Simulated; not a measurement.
# Formation energy of K_i in KBr

A K interstitial, placed in a void with 8 neighbours (K_i) in KBr (Fm3̄m), in a supercell of 54 atoms, by HSE06. Formation energies are given under Br-rich conditions. The solid line is the lowest formation energy, dotted lines continue each charge state, and the slope is the charge.

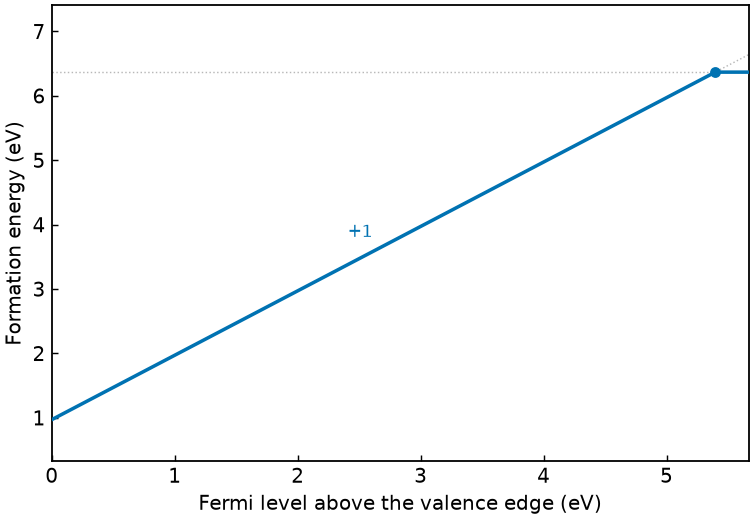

From the valence edge to the conduction edge the lowest charge state goes +1 → 0. The transition level is ε(+1/0) = 5.40 eV above the valence edge.

Charge states from +1 to −1 were run. In charge state −1 carriers would sit in a band of the host, so it is left out. Only this site was run; in some charge states another one may be lower. Charged states carry corrections for the periodic images and the potential's zero, of up to 0.48 eV. The gap is 5.67 eV in HSE06. Each limit is set by that element alone; where another compound of these elements is stable, the true range is narrower.

Values given without a source come from calculations.

Measured cost of this study's runs, whether or not they are used above, all on 8 threads of Arm Neoverse V2, shared host:

| run | level | formula | atoms | charge | k-mesh | cutoff | wall time |
| --- | --- | --- | --- | --- | --- | --- | --- |
| relaxation of atoms, from a saved state | HSE06 | K28Br27 | 55 | -1 | 1×1×1 | 420 eV | 94 s |
| relaxation of atoms, from a saved state | HSE06, spin-polarised | K28Br27 | 55 | 0 | 1×1×1 | 420 eV | 3.4 min |
| relaxation of atoms, from a saved state | HSE06 | K28Br27 | 55 | +1 | 1×1×1 | 420 eV | 92 s |
| SCF, from a saved state | HSE06 | K28Br27 | 55 | -1 | 1×1×1 | 420 eV | 5.8 min |
| SCF and fields at the nuclei, from a saved state | HSE06, spin-polarised | K28Br27 | 55 | 0 | 1×1×1 | 420 eV | 10 min |
| SCF, from a saved state | HSE06 | K28Br27 | 55 | +1 | 1×1×1 | 420 eV | 4.5 min |
| SCF and bands | HSE06 | KBr | 2 | 0 | 3×3×3 | 420 eV | 2.5 min |
| place-levels (post-processing) | HSE06 | K28Br27 | 55 | 0 | – | – | 0.16 s |

Each time is that of one step. Some steps read the files of earlier runs, which need not all be listed here.
